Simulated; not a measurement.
# Vibrational spectrum of crystalline LaSe

LaSe (space group Fm3̄m, No. 225), a = 6.019 Å. The phonons were computed with PBEsol from force constants that density-functional perturbation theory gave on 4 × 4 × 4 wavevectors (a plane-wave cutoff of 420 eV and 12 × 12 × 12 k-points), at the computed lattice constants. Acoustic and optical branches have colours of their own. The density of states is smoothed a little.

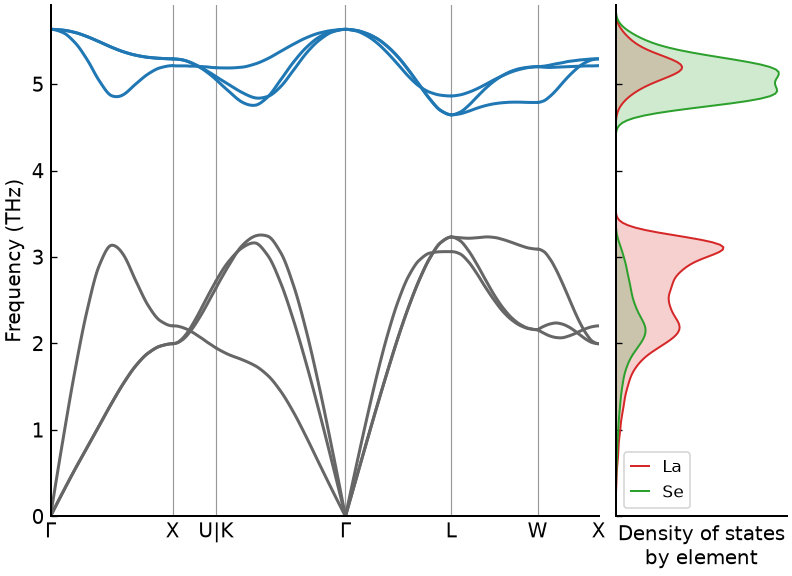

## Exercises

1. How many atoms does the primitive cell hold, judging by the number of branches?
2. What is the widest gap in the spectrum on these lines?
3. What do the slopes of the acoustic branches at Γ tell?
4. Which of the acoustic branches coincide along a line from Γ?

## Answers

1. Two: there are 6 branches, three for each atom.
2. It runs from 3.24 to 4.64 THz, with three branches below it.
3. The slopes of the acoustic branches next to Γ give speeds of sound towards X of 1.7 km/s for the two transverse waves and 5.2 km/s for the longitudinal one.
4. Along Γ–X, for example, the two lowest branches coincide: they are the transverse acoustic pair, which reaches 2.00 THz at X.

Under the gap La carries about 80 % of the kinetic energy, over it Se carries about 80 %.

The run (DFPT phonons, PBEsol, LaSe, 2 atoms, k-mesh 12×12×12, cutoff 420 eV, q-mesh 4×4×4) took 5.9 min on 4 threads of Arm Neoverse V2, shared host.
